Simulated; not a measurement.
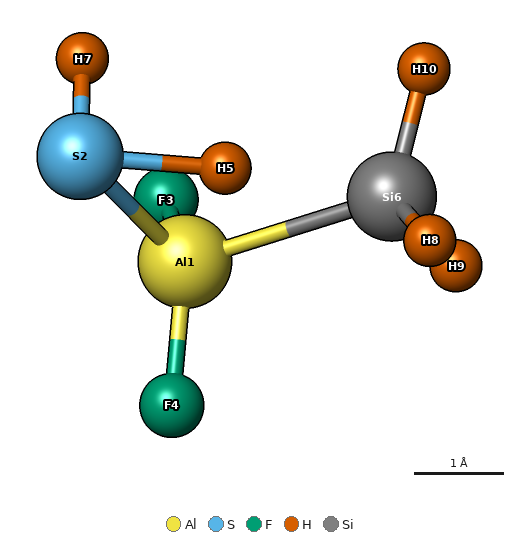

Figure 1. The input geometry (ball-and-stick view, seen at a tilt; atoms are numbered from 1 in the order of the input). Sticks mark near contacts. Bond lengths as drawn: Al–F 1.64 to 1.65 Å, Al–S 2.33 Å, Al–Si 2.59 Å, H–S 1.35 to 1.65 Å and H–Si 1.49 Å.

# Single-point calculation, with input and output: AlSiH5SF2

AlSiH5SF2, computed with RKS B2PLYP (frozen core)/def2-TZVPP.

The geometry is a transition state. The reaction was set up to form Al1–Si6 and S2–H5 and to break Al1–S2 and H5–Si6 (atoms counted from 1 in the order of the input); sticks are drawn by distance alone. The geometry comes from this level: PBE0-D4/def2-TZVP.

Input file:
```yaml
crystal:
  periodic: [false, false, false]
  atoms:
    - {symbol: Al, position_ang: [-0.675526, -0.109194, -1.057441]}
    - {symbol: S, position_ang: [0.594336, 1.830354, -1.297953]}
    - {symbol: F, position_ang: [-0.036374, -1.327748, -1.962059]}
    - {symbol: F, position_ang: [-2.278529, 0.257674, -1.058335]}
    - {symbol: H, position_ang: [0.421675, 0.870999, 0.028869]}
    - {symbol: Si, position_ang: [0.044075, -0.499392, 1.404139]}
    - {symbol: H, position_ang: [1.660037, 1.090772, -1.656643]}
    - {symbol: H, position_ang: [-0.403967, 0.480687, 2.426913]}
    - {symbol: H, position_ang: [-0.790271, -1.732082, 1.524548]}
    - {symbol: H, position_ang: [1.464545, -0.862170, 1.647864]}
basis:
  gaussian: {orbitals: def2-TZVPP}
hamiltonian: {xc: {name: B2PLYP}}
```

Run on 8 threads of Intel Xeon @ 2.50GHz, 54 GiB of memory available, shared host.

Command:
```bash
dft run in.yaml --threads 8 --pin off --events-out ev --progress --plain --max-ram 19148MiB
```

What the program printed:
```
Functional definition: B2PLYP
  name "B2PLYP"
  cite "Grimme, J. Chem. Phys. 124, 034108 (2006) doi:10.1063/1.2148954"
  cite "Becke, Phys. Rev. A 38, 3098 (1988) doi:10.1103/PhysRevA.38.3098"
  cite "Lee, Yang & Parr, Phys. Rev. B 37, 785 (1988) doi:10.1103/PhysRevB.37.785"
  parameter a = 0.53
  parameter c = 0.27
  exchange = (1 - a)*b88_x + a*exact_x
  correlation = (1 - c)*lyp_c + c*(mp2_os + mp2_ss)
1525 factors; integrals over basis functions are off by at most 8.0e-4 eV
mean field evaluation 1: about -30807.1835 eV, gradient 4.9e1 eV
mean field evaluation 2: about -30807.3187 eV, gradient 4.9e1 eV
mean field evaluation 4: about -30811.1025 eV, gradient 2.1e0 eV
mean field evaluation 8: about -30811.1320 eV, gradient 1.6e-1 eV
mean field evaluation 16: about -30811.1321 eV, gradient 1.7e-4 eV
mean field -30811.13207525 eV, -1132.2882192302 hartree, gradient 5.5e-6 eV, S^2 0.000000; 0 other end points of the search recorded, 0 dependent functions left out
17 core orbitals not correlated: weight in the atoms' cores, before any rotation towards them, 1.000 or more for the frozen orbitals, at most 0.000 for the correlated occupied ones
reference -30811.13225852 eV, -1132.2882259649 hartree; 16, 16 occupied and 225, 225 virtual orbitals, 1525 factors
second order -30.33970515 eV of doubles, -0.00000000 eV of singles
Total energy: -30819.32397891 eV, -1132.5892661367 hartree
```

Key numbers:

- outcome: converged
- total energy: −30819.3240 eV
- mean-field energy: −30811.1323 eV
- SCF solution under orbital rotations: stable
- wall time: 4 s (CPU time 27 s)
- peak memory: 0.69 GiB
